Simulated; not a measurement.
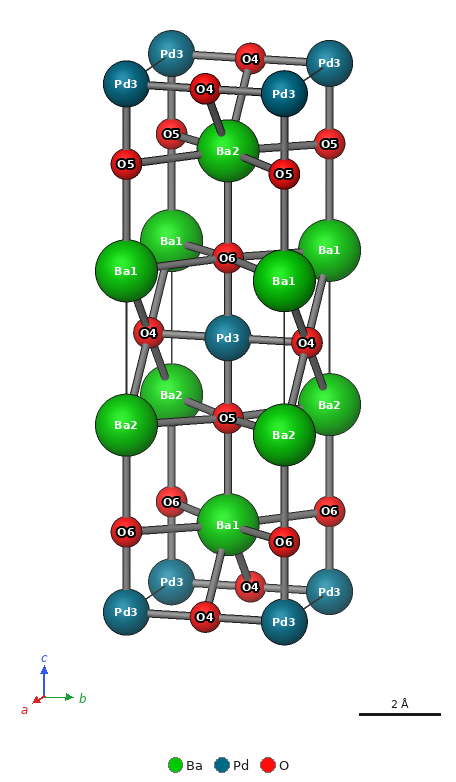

Figure 1. The structure (ball-and-stick view of the cell 2 times as large as that of the calculation, set on its symmetry axes, seen slightly off an axis; atoms are numbered from 1 in the order of the input).

# Ba2PdO3: single-point calculation (part 1 of 2)

- system: Ba2PdO3 (6 atoms in the cell)
- method: DFT PBE, spin-orbit coupling, plane waves, PAW

The structure derives from an entry of the Crystallography Open Database. It belongs to a series of runs on one base structure; here: spin-orbit coupling, direction held. Figures and captions count atoms from 1; the log counts them from 0 in places.

## What the program printed
```
Warning: output.stress: scf.convergence.dr2_threshold = 1e-7 eV (the SCF's general default) is looser than the 6e-10 eV advised for a printed stress (1e-10 eV for each atom of the cell: 6). What an SCF threshold leaves in a stress goes as its square root, and in the free energy as the threshold itself, and one threshold admits the most on a small cell: of the crystals measured, under no hybrid functional and no lock of the moments, on runs that ended without the residual-converged pass, on stresses that held no estimate of that error, the worst erred by over 100 MPa in a component at 1e-7 eV an atom and by under 5 at 1e-10. Set scf.convergence.dr2_threshold to 6e-10 eV or tighter. The threshold is an SCF's pass mark: one that does not reach it within its budget of iterations ends unconverged, or closes short of it on a stop that the run arms, and scf.convergence.dr2_threshold's page says what that costs each kind of run
Warning: output.stress: the lock of the moments that magnetization.spin_locking holds to the close lets an SCF meet its threshold on dr2 anywhere within the lock's freeze window, and the stress can move with the moments there: no threshold on dr2 bounds that. The window is the square root of the freeze energy over magnetization.spin_locking.lambda. Set magnetization.spin_locking.freeze_energy_tol to 1e-7 of magnetization.spin_locking.lambda or tighter (1e-7 eV at magnetization.spin_locking.lambda's default), and hold the SCF's own gates tight with it: the threshold on dr2 and, on a non-collinear run, whose gate on the magnetisation can be let go, scf.convergence.magnetization_residual_energy_tol, under 2e-7 eV over the cell's volume in cubic angstroms (a run under these bars is not thereby shown to hold its stress)
basis.fft_grid_basis auto: the FFT boxes are laid along the combinations [[1, 0, 1], [0, 1, 1], [0, 0, 1]] of the cell's own vectors, 4.080, 3.836 and 7.232 Å long. The dense box has 30×27×50 points. Along the cell's own vectors, as sized, it would have 50×50×50, 3.09 times as many. Of the 4 symmetry operations that the crystal satisfies within crystal.symmetry.tolerance (time reversal apart; of a slab, those that keep its plane) the dense box along the cell's own vectors carries 4, and the one as laid loses 2 of those. basis.fft_grid_basis: typed keeps the cell's own vectors: state it where this run's energies or levels are differenced outside the engine with another run's, or held beside a run that keeps those vectors.
Engine: dft, x86_64-unknown-linux-gnu
Pseudopotentials: kind: paw_fr
Pseudopotential: Ba, paw_fr, valence charge 10, recommended cutoff 420 eV (normal), Ba.paw#standard-fr
Pseudopotential: Pd, paw_fr, valence charge 18, recommended cutoff 420 eV (normal), Pd.paw#standard-fr
Pseudopotential: O, paw_fr, valence charge 6, recommended cutoff 420 eV (normal), O.paw#standard-fr
Functional definition: PBE
  parameter kappa = 0.804
  parameter beta = 0.06672455060314922
  exchange = pbe_x(kappa = kappa, mu = beta*pi^2/3)
  correlation = pbe_c(beta = beta)
Crystal: 6 atoms, lattice volume = 104.358 Å³
Basis set: ecut = 420 eV, 2043 PW (Γ), FFT grids on a1+a3, a2+a3, a3, exchange–correlation on 60×54×100 points (8 copies of the dense FFT grid, shifted against one another)
Bands: 68, of which v1, the nominal top of the filled ones, is band 56 counted from 1 (55 counted from 0)
Symmetry: 4 space group operations + 4 with time reversal
Magnetic group: BNS 71.536 (UNI 634), of the structure as read, at distance tolerance 4.7e-5 Å
k-points: 64 of 343 (time reversal used)
Projection manifold: j_resolved (fully-relativistic pseudo-atomic orbitals)
Non-local potential: Ba, projectors of the file, l = 0: 3, l = 1: 4, l = 2: 4, l = 3: 4
Non-local potential: Pd, projectors of the file, l = 0: 2, l = 1: 4, l = 2: 4, l = 3: 2
Non-local potential: O, projectors of the file, l = 0: 2, l = 1: 4, l = 2: 2
PAW form: soft (Blöchl's): semilocal exchange-correlation on the pseudo side does not see the compensation charge
PAW one-centre angular grid: Ba, 194 points (default); XC on 64 Gauss nodes
PAW one-centre angular grid: Pd, 590 points (default); XC on 64 Gauss nodes
PAW one-centre angular grid: O, 110 points (default); XC on 64 Gauss nodes
Initial density: superposition of atomic densities (chi_scale 0.1, normalization cell, long waves kept (reshape's long-wave potential 0.16 eV rms))
Starting moments: Σ|m| = 2 μB on 1 of 6 sites
Initial wavefunctions: pseudopotential atomic-orbital guess
Functional: x = pbe(κ = 0.804, μ = 0.2195149727645171), c = pbe(β = 0.06672455060314922)
SCF iter   1: F=-20259.279896 eV  HF=-20614.804765 eV  |F-HF|=3.56e2  |Δ(HF+E_count)|=         —  Δρ=3.60e-1  dr2=3.75e2  dr2_m=1.48e0  ethr=3.10e-3  |M|=8.25e-1 ∫|m|=9.76e-1 μB  |m|>n=0.0e0 m-floor=0.0e0 τ_xc=1.9e-3 mc-row=0.0e0  β_m=0.30  ⟨swp⟩=12.6  Hψ=27625  notcnv=0  defer=3
preconditioner: auto → Kerker (q_TF=auto, 2.459 Å⁻¹)  [metal: Δε(μ)=0.002 eV  Ē_g=11.165 eV  σ=0.050 eV  W_gap=0.03  n_scr=32 (ndim 8)  ℏωp=24.1 eV  f_vac=0.000  D(μ)=5.57/eV (n_scr^D=52)]
spin=Noncollinear: Kerker preconditioning applied to the charge; magnetization (m_x, m_y, m_z) channels mix plain (no charge-response kernel on spin).
SCF iter   2: F=-20584.912464 eV  HF=-20592.114715 eV  |F-HF|=7.20e0  |Δ(HF+E_count)|=    2.27e1  Δρ=1.06e-1  dr2=9.56e0  dr2_m=1.14e0  ethr=3.10e-3  |M|=2.59e-1 ∫|m|=3.95e-1 μB  |m|>n=0.0e0 m-floor=0.0e0 τ_xc=1.8e-4 mc-row=0.0e0  β_m=0.29  ⟨swp⟩=8.3  Hψ=20264  notcnv=0  defer=240
SCF iter   3: F=-20588.699300 eV  HF=-20590.925303 eV  |F-HF|=2.23e0  |Δ(HF+E_count)|=    1.19e0  Δρ=5.95e-2  dr2=3.42e0  dr2_m=7.02e-1  ethr=3.10e-3  |M|=1.51e-1 ∫|m|=3.28e-1 μB  |m|>n=0.0e0 m-floor=0.0e0 τ_xc=3.3e-4 mc-row=0.0e0  β_m=0.51  ⟨swp⟩=2.8  Hψ=9413  notcnv=0  defer=372
SCF iter   4: F=-20589.162287 eV  HF=-20590.560388 eV  |F-HF|=1.40e0  |Δ(HF+E_count)|=   3.65e-1  Δρ=2.51e-2  dr2=1.63e0  dr2_m=1.05e-1  ethr=3.10e-3  |M|=5.37e-2 ∫|m|=1.60e-1 μB  |m|>n=0.0e0 m-floor=0.0e0 τ_xc=1.4e-4 mc-row=0.0e0  β_m=0.52  ⟨swp⟩=3.1  Hψ=9155  notcnv=0  defer=377
SCF iter   5: F=-20589.692188 eV  HF=-20590.361182 eV  |F-HF|=6.69e-1  |Δ(HF+E_count)|=   1.99e-1  Δρ=1.46e-2  dr2=7.33e-1  dr2_m=2.86e-3  ethr=2.91e-3  |M|=2.96e-3 ∫|m|=4.64e-2 μB  |m|>n=0.0e0 m-floor=0.0e0 τ_xc=2.2e-5 mc-row=0.0e0  β_m=0.67  ⟨swp⟩=4.0  Hψ=6557  notcnv=0  defer=377
SCF iter   6: F=-20589.980794 eV  HF=-20590.274066 eV  |F-HF|=2.93e-1  |Δ(HF+E_count)|=   8.71e-2  Δρ=9.68e-3  dr2=3.23e-1  dr2_m=1.84e-3  ethr=1.31e-3  |M|=4.00e-3 ∫|m|=3.45e-2 μB  |m|>n=0.0e0 m-floor=0.0e0 τ_xc=1.0e-5 mc-row=0.0e0  β_m=0.83  ⟨swp⟩=3.5  Hψ=6048  notcnv=0  defer=371
SCF iter   7: F=-20590.138597 eV  HF=-20590.218258 eV  |F-HF|=7.97e-2  |Δ(HF+E_count)|=   5.58e-2  Δρ=5.72e-3  dr2=9.18e-2  dr2_m=2.12e-4  ethr=5.77e-4  |M|=1.67e-3 ∫|m|=1.27e-2 μB  |m|>n=0.0e0 m-floor=0.0e0 τ_xc=1.4e-6 mc-row=0.0e0  β_m=0.71  ⟨swp⟩=4.1  Hψ=8328  notcnv=0  defer=376
SCF iter   8: F=-20590.169191 eV  HF=-20590.203722 eV  |F-HF|=3.45e-2  |Δ(HF+E_count)|=   1.45e-2  Δρ=3.29e-3  dr2=4.12e-2  dr2_m=6.42e-5  ethr=1.64e-4  |M|=1.27e-3 ∫|m|=7.35e-3 μB  |m|>n=0.0e0 m-floor=0.0e0 τ_xc=4.2e-7 mc-row=0.0e0  β_m=0.73  ⟨swp⟩=3.2  Hψ=5865  notcnv=0  defer=371
SCF iter   9: F=-20590.190108 eV  HF=-20590.196825 eV  |F-HF|=6.72e-3  |Δ(HF+E_count)|=   6.90e-3  Δρ=1.78e-3  dr2=1.04e-2  dr2_m=3.33e-5  ethr=7.36e-5  |M|=1.25e-3 ∫|m|=4.60e-3 μB  |m|>n=0.0e0 m-floor=0.0e0 τ_xc=1.1e-7 mc-row=0.0e0  β_m=0.83  ⟨swp⟩=2.9  Hψ=4709  notcnv=0  defer=371
SCF iter  10: F=-20590.196498 eV  HF=-20590.196304 eV  |F-HF|=1.94e-4  |Δ(HF+E_count)|=   5.21e-4  Δρ=3.68e-4  dr2=2.17e-4  dr2_m=5.73e-6  ethr=1.85e-5  |M|=6.97e-4 ∫|m|=1.55e-3 μB  |m|>n=0.0e0 m-floor=0.0e0 τ_xc=7.5e-9 mc-row=0.0e0  β_m=0.92  ⟨swp⟩=2.4  Hψ=7318  notcnv=0  defer=371
SCF iter  11: F=-20590.196552 eV  HF=-20590.196566 eV  |F-HF|=1.38e-5  |Δ(HF+E_count)|=   2.62e-4  Δρ=1.36e-4  dr2=3.30e-5  dr2_m=3.56e-7  ethr=3.88e-7  |M|=1.31e-4 ∫|m|=4.72e-4 μB  |m|>n=0.0e0 m-floor=0.0e0 τ_xc=1.6e-9 mc-row=0.0e0  β_m=0.96  ⟨swp⟩=2.0  Hψ=7576  notcnv=0  defer=375
SCF iter  12: F=-20590.196568 eV  HF=-20590.196569 eV  |F-HF|=9.69e-7  |Δ(HF+E_count)|=   3.10e-6  Δρ=5.94e-5  dr2=3.26e-6  dr2_m=5.04e-9  ethr=5.89e-8  |M|=4.78e-6 ∫|m|=5.24e-5 μB  |m|>n=0.0e0 m-floor=0.0e0 τ_xc=3.2e-11 mc-row=0.0e0  β_m=0.98  ⟨swp⟩=2.0  Hψ=7562  notcnv=0  defer=375
SCF iter  13: F=-20590.196567 eV  HF=-20590.196570 eV  |F-HF|=2.77e-6  |Δ(HF+E_count)|=   6.97e-7  Δρ=5.95e-5  dr2=3.26e-6  dr2_m=1.41e-8  ethr=5.83e-9  |M|=2.52e-5 ∫|m|=5.01e-5 μB  |m|>n=0.0e0 m-floor=0.0e0 τ_xc=1.6e-11 mc-row=0.0e0  β_m=0.98  ⟨swp⟩=2.0  Hψ=7116  notcnv=0  defer=375
SCF iter  14: F=-20590.196568 eV  HF=-20590.196569 eV  |F-HF|=9.88e-7  |Δ(HF+E_count)|=   4.09e-7  Δρ=3.20e-5  dr2=1.14e-6  dr2_m=1.98e-10  ethr=5.82e-9  |M|=1.60e-8 ∫|m|=9.93e-6 μB  |m|>n=0.0e0 m-floor=0.0e0 τ_xc=1.2e-12 mc-row=0.0e0  β_m=0.77  ⟨swp⟩=2.0  Hψ=7088  notcnv=0  defer=375
iter 15 did not close the SCF: its close was put off for a magnetic moment that had not settled (scf_convergence_deferred on its scf_iter line)
SCF iter  15: F=-20590.196569 eV  HF=-20590.196569 eV  |F-HF|=6.66e-10  |Δ(HF+E_count)|=   1.80e-7  Δρ=4.87e-6  dr2=3.08e-8  dr2_m=1.47e-10  ethr=1.79e-10  |M|=1.06e-6 ∫|m|=8.79e-6 μB  |m|>n=0.0e0 m-floor=0.0e0 τ_xc=2.3e-13 mc-row=0.0e0  β_m=0.89  ⟨swp⟩=16.2  Hψ=28513  notcnv=0
SCF iter  16: F=-20590.196569 eV  HF=-20590.196569 eV  |F-HF|=1.87e-9  |Δ(HF+E_count)|=   1.18e-8  Δρ=2.45e-6  dr2=5.47e-9  dr2_m=1.10e-11  ethr=5.50e-11  |M|=4.63e-7 ∫|m|=2.62e-6 μB  |m|>n=0.0e0 m-floor=0.0e0 τ_xc=3.6e-14 mc-row=0.0e0  ⟨swp⟩=2.0  Hψ=12802  notcnv=0
WARN: the starting moments were not kept: the SCF closed with an absolute magnetisation of 2.6e-6 μB, where they sum to 2 μB in size (1 site). That is at most 0.1 of that sum. Measured as dr2_m measures the in/out step, that magnetisation stands 1.7e-12 eV from none, at or under the dr2_threshold of 1.0e-7 eV: it is no larger than a step whose dr2_m would equal this threshold. The system may hold no moment; this SCF shows only that its start led to no more than that. To try another start: raise the starting moments (crystal.atoms[].spin, magnetization.per_species, magnetization.initial_magnetization, or on a non-collinear deck that types none of these the spinor_matrix: blocks that start its atoms; where the total moment is fixed, keep their sum and leave initial_magnetization as it is; typed ones take the place of any that the run laid by itself, positive ones on a crystal's lanthanoids without a Hubbard term where scf.initial_density.shell_occupations: [] is typed) or, if the notice of its spin-set hold's release reads "site moments contracting" or "site moments show no strong build", lengthen the hold (scf.mixing.spin_hold: { on: { confirm: 4 } }). Each may lead to a state that holds a moment.
SCF 1 converged in 16 iterations: F = -20590.196569 eV  dr2 = 5.47e-9
  greatest PAW one-centre occupation: 0.999 electrons in one spin orbital (limit 2), on the Pd atom at site 2 (counted from 0), in its partial waves of l = 0
```

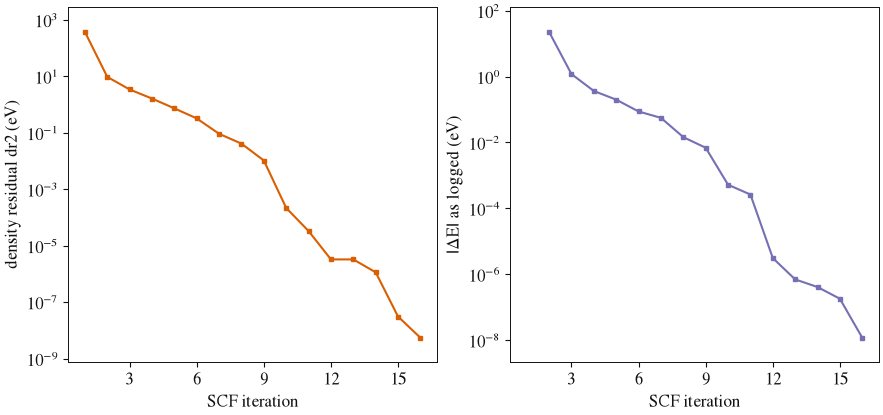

Figure 2. Convergence of the self-consistent field: density residual dr2 and size of the energy change against the SCF iteration. The residual falls almost steadily, with no more than small rises.

```
SCF converged after 16 iterations
Stability not checked: this state was not tested for a lower state beside it, because a magnetisation constraint still acts at the end of the SCF (magnetization_constraint; see scf.lower_state_search)
Magnetization: |M| = 0.0000 μB,  M = (+0.0000, +0.0000, +0.0000) μB
Absolute magnetization: 0.0000 μB (∫|m|, with the PAW one-centre terms)
  site 0: m = (-0.0000, +0.0000, -0.0000) μB, |m| = 0.0000 μB  (R = 1.11 Å)
  site 1: m = (+0.0000, -0.0000, -0.0000) μB, |m| = 0.0000 μB  (R = 1.11 Å)
  site 2: m = (+0.0000, +0.0000, +0.0000) μB, |m| = 0.0000 μB  (R = 0.84 Å)
  site 3: m = (+0.0000, +0.0000, +0.0000) μB, |m| = 0.0000 μB  (R = 0.84 Å)
  site 4: m = (-0.0000, +0.0000, +0.0000) μB, |m| = 0.0000 μB  (R = 0.84 Å)
  site 5: m = (+0.0000, -0.0000, +0.0000) μB, |m| = 0.0000 μB  (R = 0.84 Å)
```

Run time: the run behind this (6 atoms in its input) took 2.2 min on 4 threads of Intel Xeon at 2.5 GHz (Skylake/Cascade Lake), with a peak memory of 1.4 GiB. The command was `dft run input.yaml --threads 4 --pin off --max-ram 6144MiB --backend cpu --events-out ev --progress --plain --runs-dir out`. The host was shared, and the program was a development build.
